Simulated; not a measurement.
# How diamond expands on heating

Diamond (C), cubic, space group Fd3̄m (No. 227); a = 3.532 Å. Computed with LDA phonons from the program in the quasi-harmonic approximation.

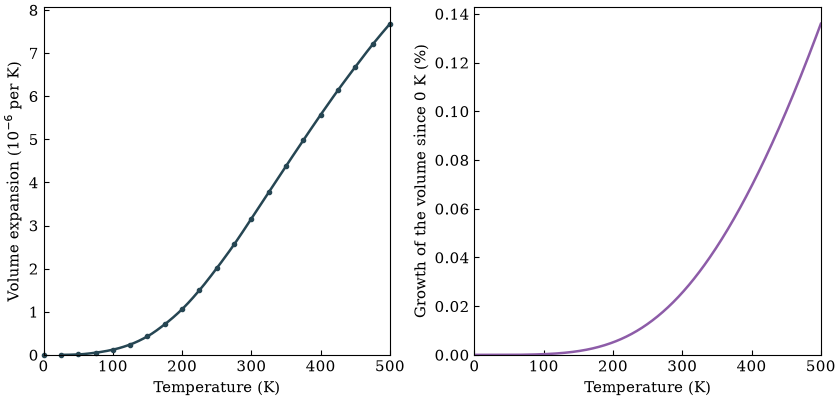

At 300 K the volume grows by 3.2 × 10⁻⁶ per kelvin, which is 1.1 × 10⁻⁶ for a length. From 0 to 500 K the volume grows by 0.14 % in all. These are quasi-harmonic values: phonons at several volumes, no other anharmonic effects.

The run (DFPT phonons, LDA, C, 2 atoms, k-mesh 12×12×12, cutoff 420 eV, q-mesh 6×6×6) took 26 s on 8 threads of Arm Neoverse V2, shared host.
